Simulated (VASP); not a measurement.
# Mg on the Ga site in GaN, part 5 of 9

Wanted: what Mg on the Ga site costs in GaN and how the lattice relaxes round it. The start is a cell from a database of measured crystal structures.

VASP 6.6.1, plane waves and PAW; the level of theory is named at each step.

So far. Step 2 (Relaxing the host crystal): The run ended after 5 ionic steps, 0.043 eV below its first step, once forces and stress met EDIFFG = -0.02. Step 4 (The supercell without the defect): The perfect cell has a gap of 1.74 eV on this mesh, with its valence-band top at 2.642 eV, and charged states follow.

The database entry behind the starting cell differs from later determinations by our own check (about 0.3 % short, ideal inner coordinate), so it need not match the best structure at ambient conditions.

## (5) Reference Mg

This step: PBEsol; plane waves and PAW (Mg) (VASP 6.6.1).

System of this step: Mg. Symmetry: P6_3/mmc, No. 194, hexagonal system. The conventional cell has a = 3.210 Å, b = 3.210 Å, c = 5.213 Å, α = 90.00°, β = 90.00°, γ = 120.00°. Mg has 12 Mg at 3.20 to 3.21 Å nearest.

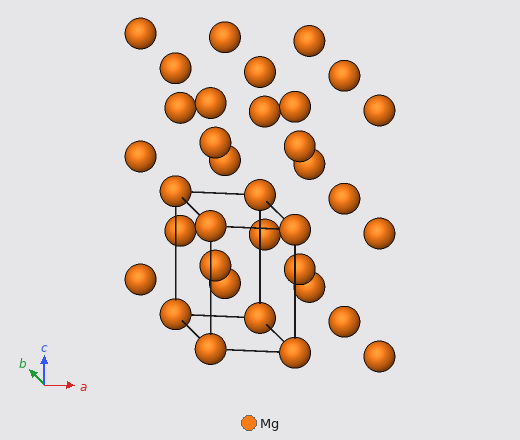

The cell of this step (magnesium orange). 2×2×2 cells are drawn. Some periodic images of atoms are drawn too.

The reference for Mg is its crystal, relaxed at the cutoff of the large cell.

File INCAR:

```
SYSTEM = Mg
PREC = Normal
ENCUT = 400
EDIFF = 1E-05
NELM = 120
ISMEAR = 1
SIGMA = 0.1
LREAL = Auto
ALGO = Fast
GGA = PS
NBANDS = 8
LORBIT = 11
LWAVE = .FALSE.
LCHARG = .FALSE.
IBRION = 2
NSW = 25
ISIF = 3
EDIFFG = -0.02
POTIM = 0.4
```

File POSCAR:

```
Mg
1.0
    3.2100000000      0.0000000000      0.0000000000
   -1.6050000000      2.7799415461      0.0000000000
    0.0000000000      0.0000000000      5.2130400000
Mg
2
Direct
    0.0000000000      0.0000000000      0.0000000000
    0.3333333333      0.6666666667      0.5000000000
```

File KPOINTS:

```
Automatic mesh
0
Gamma
10 10 5
0 0 0
```

Potentials, in the order of the species: Mg (PBE family, release 64).

Run with:

```
$ export OMP_NUM_THREADS=5
$ mpirun -np 1 vasp_std
```

The program printed:

```text
[banner, memory and clock lines left out]
running    1 mpi-ranks, on    1 nodes
 distrk:  each k-point on    1 cores,    1 groups
 distr:  one band on    1 cores,    1 groups
 Offloading initialized ...    1 GPUs detected
 POSCAR found type information on POSCAR Mg
 POSCAR found :  1 types and       2 ions
|                                                                             |
|               ----> ADVICE to this user running VASP <----                  |
|                                                                             |
|     You have a (more or less) 'small supercell' and for smaller cells       |
|     it is recommended to use the reciprocal-space projection scheme!        |
|     The real-space optimization is not efficient for small cells and it     |
|     is also less accurate ...                                               |
|     Therefore, set LREAL=.FALSE. in the INCAR file.                         |
|                                                                             |

 [... a notice as in an earlier step ...]

 LDA part: xc-table for (Slater+PW92), standard interpolation
 POSCAR, INCAR and KPOINTS ok, starting setup
 FFT: planning ... GRIDC
 FFT: planning ... GRID_SOFT
 FFT: planning ... GRID
 WAVECAR not read
 entering main loop
       N       E                     dE             d eps       ncg     rms          rms(c)
DAV:   1    -0.143845146663E+01   -0.14385E+01   -0.12156E+03   696   0.274E+02
DAV:   2    -0.344113783196E+01   -0.20027E+01   -0.19679E+01   928   0.199E+01
DAV:   3    -0.345024901700E+01   -0.91112E-02   -0.91078E-02   912   0.175E+00
DAV:   4    -0.345026596534E+01   -0.16948E-04   -0.16948E-04   960   0.646E-02
DAV:   5    -0.345026603801E+01   -0.72667E-07   -0.72532E-07   928   0.251E-03    0.964E-01
RMM:   6    -0.343972482190E+01    0.10541E-01   -0.55502E-04   672   0.174E-01    0.614E-01
RMM:   7    -0.343005526099E+01    0.96696E-02   -0.24557E-03   672   0.347E-01    0.317E-02
RMM:   8    -0.343006929314E+01   -0.14032E-04   -0.95804E-05   672   0.784E-02    0.646E-03
RMM:   9    -0.343006937179E+01   -0.78652E-07   -0.66879E-06   537   0.192E-02
   1 F= -.34300694E+01 E0= -.34293004E+01  d E =-.343007E+01
 curvature:   0.00 expect dE= 0.000E+00 dE for cont linesearch  0.000E+00
 trial: gam= 0.00000 g(F)=  0.414E-46 g(S)=  0.782E-02 ort = 0.000E+00 (trialstep = 0.100E+01)
 search vector abs. value=  0.782E-02
 bond charge predicted
       N       E                     dE             d eps       ncg     rms          rms(c)
DAV:   1    -0.343622369398E+01   -0.61544E-02   -0.16283E-02   888   0.600E-01    0.516E-02
RMM:   2    -0.343617680100E+01    0.46893E-04   -0.74941E-05   634   0.553E-02    0.321E-02
RMM:   3    -0.343614314122E+01    0.33660E-04   -0.10053E-05   525   0.176E-02    0.184E-03
RMM:   4    -0.343614298095E+01    0.16026E-06   -0.51112E-07   377   0.492E-03
   2 F= -.34361430E+01 E0= -.34354363E+01  d E =-.607361E-02
[...]
3 F= -.34385495E+01 E0= -.34381103E+01  d E =-.848009E-02
[...]
4 F= -.34386063E+01 E0= -.34382401E+01  d E =-.853695E-02
[...]
5 F= -.34412783E+01 E0= -.34413615E+01  d E =-.267197E-02
[...]
6 F= -.34413026E+01 E0= -.34413940E+01  d E =-.269631E-02
[...]
7 F= -.34422359E+01 E0= -.34422985E+01  d E =-.933261E-03
 trial-energy change:   -0.000933  1 .order   -0.000939   -0.001504   -0.000375
 step:   1.6628(harm=  1.6628)  dis= 0.00000  next Energy=    -3.442304 (dE=-0.100E-02)
 bond charge predicted
       N       E                     dE             d eps       ncg     rms          rms(c)
DAV:   1    -0.344228040817E+01   -0.36082E-04   -0.41753E-04   920   0.994E-02    0.671E-03
RMM:   2    -0.344227916442E+01    0.12437E-05   -0.15646E-06   320   0.794E-03
   8 F= -.34422792E+01 E0= -.34423301E+01  d E =-.976528E-03
 curvature:  -0.83 expect dE=-0.327E-06 dE for cont linesearch -0.130E-06
 trial: gam= 0.00000 g(F)=  0.211E-46 g(S)=  0.393E-06 ort =-0.137E-04 (trialstep = 0.133E+01)
 search vector abs. value=  0.394E-06
 reached required accuracy - stopping structural energy minimisation
```

The job ended after 44 s (1 × NVIDIA H100 80GB HBM3, 81559 MiB with 1 MPI rank of AMD EPYC 7R13 (Zen 3), card shared with another run, shared host; peak memory 1.6 GiB).

OUTCAR, selected parts (step 5):

```text
   k-points           NKPTS =     42   k-points in BZ     NKDIM =     42   number of bands    NBANDS=      8

   ENCUT  =  400.0 eV  29.40 Ry    5.42 a.u.   5.23  5.23  8.50*2*pi/ulx,y,z

   NELECT =       4.0000    total number of electrons

 E-fermi :   2.7282

 k-point     1 :       0.0000    0.0000    0.0000
  band No.  band energies     occupation
      1      -4.3204      2.00000
      2       0.8158      2.00000
      3       1.1660      2.00000
      4      14.0539      0.00000
      5      14.0539      0.00000
      6      14.2837      0.00000
      7      14.2837      0.00000
      8      14.3517      0.00000

  Total        0.0004129      0.0004129     -0.0044775      0.0000000      0.0000000      0.0000000
  in kB        0.0146792      0.0146792     -0.1591630      0.0000000      0.0000000      0.0000000
  external PRESSURE =      -0.0432682 kB  Pullay stress =       0.0000000 kB

 POSITION                                       TOTAL-FORCE (eV/Angst)
 -----------------------------------------------------------------------------------
     -0.00000      0.00000      0.00000         0.000000     -0.000000      0.000000
     -0.00000      1.81519      2.63254        -0.000000      0.000000      0.000000
 -----------------------------------------------------------------------------------
    total drift:                                0.000000     -0.000000      0.000000

  FREE ENERGIE OF THE ION-ELECTRON SYSTEM (eV)
  ---------------------------------------------------
  free  energy   TOTEN  =        -3.4422791644 eV

  energy  without entropy=       -3.4424318579  energy(sigma->0) =       -3.44233006

[... 1 part as in an earlier step ...]

[... 15 further parts left out ...]
```

CONTCAR:

```
Mg
    1.000000000000000
     3.1439986706686942    0.0000000000000000    0.0000000000000000
    -1.5719993353343471    2.7227827182185216   -0.0000000000000000
    -0.0000000000000000    0.0000000000000000    5.2650734577076221
  Mg
     2
Direct
     0.0000000000000000    0.0000000000000000    0.0000000000000000
     0.3333333332999970    0.6666666667000030    0.5000000000000000
```

The k-mesh is coarse for a metal. The run keeps the 24 symmetry operations of its start, so it cannot find a distortion of lower symmetry.

The steps of the relaxation:

```
step  energy less that of the first step (eV)  largest force (eV/Å)  pressure (GPa)  volume (Å³)
   1                                   0.0000                0.0000           -1.15        46.52
   2                                  -0.0061                0.0000           -0.46        45.62
   3                                  -0.0085                0.0000            0.22        44.78
   4                                  -0.0085                0.0000            0.37        44.62
   5                                  -0.0112                0.0000            0.50        44.48
   6                                  -0.0112                0.0000            0.51        44.46
   7                                  -0.0122                0.0000            0.13        44.92
   8                                  -0.0122                0.0000            0.00        45.07
```

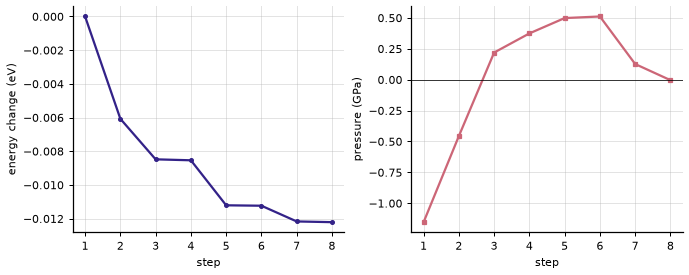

Energy and pressure along the relaxation.

```
conventional cell, symmetrised  before  after  change
                         a (Å)   3.210  3.144  -2.1 %
                         b (Å)   3.210  3.144  -2.1 %
                         c (Å)   5.213  5.265  +1.0 %
              volume (Å³/atom)   23.26  22.54  -3.1 %
```

Final coordinates:

```xyz
2
Lattice="3.1440 0.0000 0.0000 -1.5720 2.7228 0.0000 0.0000 0.0000 5.2651" Properties=species:S:1:pos:R:3 pbc="T T T"
Mg    0.0000    0.0000    0.0000
Mg    0.0000    1.8152    2.6325
```

Numbers from this step:

- electronic cycles: 29
- electrons: 4
- free energy (TOTEN): -3.442 eV
- energy at zero smearing: -3.442 eV
- Fermi energy: 2.728 eV
- metallic: yes

The run ended after 8 ionic steps, 0.012 eV below its first step, once forces and stress met EDIFFG = -0.02.

Energy at zero smearing: -3.44233 eV.

## (6) Reference Ga

This step: PBEsol; plane waves and PAW (Ga) (VASP 6.6.1).

System of this step: Ga. The structure is orthorhombic, space group Cmce (No. 64). The conventional cell has a = 4.432 Å, b = 7.598 Å, c = 4.556 Å, α = 90.00°, β = 90.00°, γ = 90.00°. Ga has 7 Ga at 2.49 to 2.75 Å nearest.

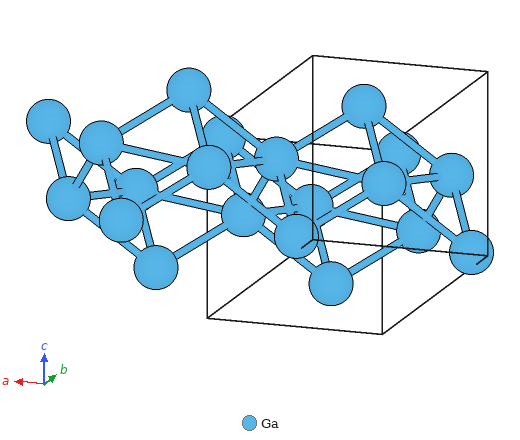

The cell of this step (gallium blue). 2×1×1 conventional cells are drawn. Some periodic images of atoms are drawn too.

The reference for Ga is its crystal, relaxed at the cutoff of the large cell.

Edit INCAR of step 5 so:

```diff
@@ -1,2 +1,2 @@
-SYSTEM = Mg
+SYSTEM = Ga
 PREC = Normal
@@ -10,3 +10,3 @@
 GGA = PS
-NBANDS = 8
+NBANDS = 12
 LORBIT = 11
```

File POSCAR:

```
Ga
1.0
    2.2160233304     -3.7989918401      0.0000000000
    2.2160233304      3.7989918401      0.0000000000
    0.0000000000      0.0000000000      4.5555035300
Ga
4
Direct
    0.6556957200      0.3443042800      0.4154013900
    0.8443042800      0.1556957200      0.9154013900
    0.3443042800      0.6556957200      0.5845986100
    0.1556957200      0.8443042800      0.0845986100
```

File KPOINTS:

```
Automatic mesh
0
Gamma
7 7 6
0 0 0
```

Potentials, in the order of the species: Ga (PBE family, release 64).

The program printed:

```text
[banner, memory and clock lines left out]
running    1 mpi-ranks, on    1 nodes
 distrk:  each k-point on    1 cores,    1 groups
 distr:  one band on    1 cores,    1 groups
 Offloading initialized ...    1 GPUs detected
 POSCAR found type information on POSCAR Ga
 POSCAR found :  1 types and       4 ions
 [... a notice as in an earlier step ...]

 [... a notice as in an earlier step ...]

 LDA part: xc-table for (Slater+PW92), standard interpolation
 POSCAR, INCAR and KPOINTS ok, starting setup
 FFT: planning ... GRIDC
 FFT: planning ... GRID_SOFT
 FFT: planning ... GRID
 WAVECAR not read
 entering main loop
       N       E                     dE             d eps       ncg     rms          rms(c)
DAV:   1     0.184600423370E+02    0.18460E+02   -0.37338E+03  1536   0.641E+02
DAV:   2    -0.122592862704E+02   -0.30719E+02   -0.29607E+02  1932   0.944E+01
DAV:   3    -0.135104531214E+02   -0.12512E+01   -0.12375E+01  2040   0.195E+01
DAV:   4    -0.135180938350E+02   -0.76407E-02   -0.76339E-02  1772   0.142E+00
DAV:   5    -0.135181199669E+02   -0.26132E-04   -0.26131E-04  1968   0.781E-02    0.521E+00
RMM:   6    -0.134183390257E+02    0.99781E-01   -0.10215E-02  1536   0.935E-01    0.303E+00
RMM:   7    -0.133543622154E+02    0.63977E-01   -0.29046E-02  1536   0.150E+00    0.237E-01
RMM:   8    -0.133544307901E+02   -0.68575E-04   -0.12120E-03  1536   0.279E-01    0.333E-02
RMM:   9    -0.133544367277E+02   -0.59376E-05   -0.83867E-05  1514   0.593E-02
   1 F= -.13354437E+02 E0= -.13354366E+02  d E =-.133544E+02
 curvature:   0.00 expect dE= 0.000E+00 dE for cont linesearch  0.000E+00
 trial: gam= 0.00000 g(F)=  0.114E-03 g(S)=  0.934E-03 ort = 0.000E+00 (trialstep = 0.100E+01)
 search vector abs. value=  0.105E-02
 bond charge predicted
       N       E                     dE             d eps       ncg     rms          rms(c)
DAV:   1    -0.133551426052E+02   -0.71182E-03   -0.59680E-03  1924   0.406E-01    0.735E-02
RMM:   2    -0.133550169256E+02    0.12568E-03   -0.12987E-04  1535   0.756E-02    0.399E-02
RMM:   3    -0.133549488150E+02    0.68111E-04   -0.81646E-05  1536   0.495E-02    0.709E-03
RMM:   4    -0.133549485080E+02    0.30697E-06   -0.52353E-06   963   0.142E-02
   2 F= -.13354949E+02 E0= -.13354849E+02  d E =-.511780E-03
 trial-energy change:   -0.000512  1 .order   -0.000555   -0.001048   -0.000062
 step:   1.0881(harm=  1.0628)  dis= 0.00110  next Energy=   -13.354951 (dE=-0.514E-03)
 bond charge predicted
       N       E                     dE             d eps       ncg     rms          rms(c)
DAV:   1    -0.133549513553E+02   -0.25403E-05   -0.43942E-05  1932   0.359E-02    0.623E-03
RMM:   2    -0.133549499290E+02    0.14264E-05   -0.10608E-06   702   0.678E-03
   3 F= -.13354950E+02 E0= -.13354849E+02  d E =-.513201E-03
 curvature:  -0.45 expect dE=-0.634E-04 dE for cont linesearch -0.163E-07
 trial: gam= 0.13001 g(F)=  0.496E-04 g(S)=  0.929E-04 ort = 0.619E-05 (trialstep = 0.102E+01)
 search vector abs. value=  0.162E-03
 reached required accuracy - stopping structural energy minimisation
```

Run time: 49 s. Hardware: 1 × NVIDIA H100 80GB HBM3, 81559 MiB with 1 MPI rank; peak memory 1.7 GiB.

OUTCAR, selected parts (step 6):

```text
   k-points           NKPTS =     64   k-points in BZ     NKDIM =     64   number of bands    NBANDS=     12

   ENCUT  =  400.0 eV  29.40 Ry    5.42 a.u.   7.17  7.17  7.43*2*pi/ulx,y,z

   NELECT =      12.0000    total number of electrons

 E-fermi :   2.3375

 k-point     1 :       0.0000    0.0000    0.0000
  band No.  band energies     occupation
    ...
      2      -2.0815      2.00000
      3      -1.6746      2.00000
      4       0.6020      2.00000
      5       0.8260      2.00000
      6       1.5262      2.00000
      7       3.2636     -0.00000
      8       3.2825     -0.00000
      9       3.4095     -0.00000
     10       7.5285      0.00000
     11       7.6831      0.00000
    ...

  Total       -0.0690292      0.0435613     -0.0544723      0.0000000      0.0000000      0.0000000
  in kB       -1.4341611      0.9050353     -1.1317255      0.0000000      0.0000000      0.0000000
  external PRESSURE =      -0.5536171 kB  Pullay stress =       0.0000000 kB

 POSITION                                       TOTAL-FORCE (eV/Angst)
 -----------------------------------------------------------------------------------
      2.21992     -1.18485      1.89475         0.000000      0.017916     -0.000397
      2.21992     -2.62372      4.17502         0.000000     -0.017916     -0.000397
      2.21992      1.18485      2.66578         0.000000     -0.017916      0.000397
      2.21992      2.62372      0.38552         0.000000      0.017916      0.000397
 -----------------------------------------------------------------------------------
    total drift:                               -0.000000     -0.000000      0.000000

  FREE ENERGIE OF THE ION-ELECTRON SYSTEM (eV)
  ---------------------------------------------------
  free  energy   TOTEN  =       -13.3549499290 eV

  energy  without entropy=      -13.3546463130  energy(sigma->0) =      -13.35484872

[... 1 part as in an earlier step ...]

[... 15 further parts left out ...]
```

The run keeps the 8 symmetry operations of its start, so it cannot find a distortion of lower symmetry.

Step by step:

```
step  energy less that of the first step (eV)  largest force (eV/Å)  pressure (GPa)  volume (Å³)
   1                                   0.0000                0.0272            0.36        76.70
   2                                  -0.0005                0.0202           -0.04        77.08
   3                                  -0.0005                0.0179           -0.06        77.12
```

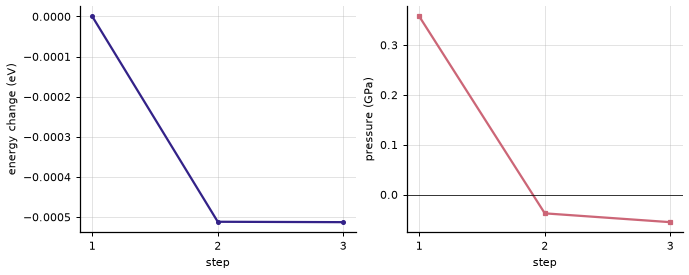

Energy and pressure along the relaxation.

```
conventional cell, symmetrised  before  after  change
                         a (Å)   4.432  4.440  +0.2 %
                         b (Å)   7.598  7.617  +0.3 %
                         c (Å)   4.556  4.561  +0.1 %
              volume (Å³/atom)   19.18  19.28  +0.5 %
```

The relaxed structure:

```cif
data_structure
_symmetry_space_group_name_H-M 'P 1'
_symmetry_Int_Tables_number 1
_cell_length_a 4.4083
_cell_length_b 4.4083
_cell_length_c 4.5605
_cell_angle_alpha 90.000
_cell_angle_beta 90.000
_cell_angle_gamma 119.526
_cell_volume 77.12
loop_
_atom_site_label
_atom_site_type_symbol
_atom_site_fract_x
_atom_site_fract_y
_atom_site_fract_z
_atom_site_occupancy
Ga1 Ga 0.65555 0.34445 0.41547 1
Ga2 Ga 0.84445 0.15555 0.91547 1
Ga3 Ga 0.34445 0.65555 0.58453 1
Ga4 Ga 0.15555 0.84445 0.08453 1
```

Numbers from this step:

```yaml
electronic_cycles: 15
electrons: 12
free_energy_toten: -13.35 eV
energy_at_zero_smearing: -13.35 eV
fermi_energy: 2.337 eV
```

The run ended after 3 ionic steps, 0.001 eV below its first step, once forces and stress met EDIFFG = -0.02.

Energy at zero smearing: -13.35485 eV.

[end of part 5 of 9]

[Lines on the potential files, build, host, timing and source positions are cut from VASP's logs without a mark.]

[Logs are printed without paths, hosts, clocks, repeated set-up lines and the standing remarks that a program may print on its own settings, such as how far it seeks lower states.]

[Hosts, paths, dates, database ids (printed as entryN), source tags and the programs' standing remarks are cut or masked in the printed files.]

[Runs that stopped without an error message from VASP are left out.]

[In band tables of VASP the shares of atoms and orbitals are scaled to a sum of 1 inside the atoms' spheres.]
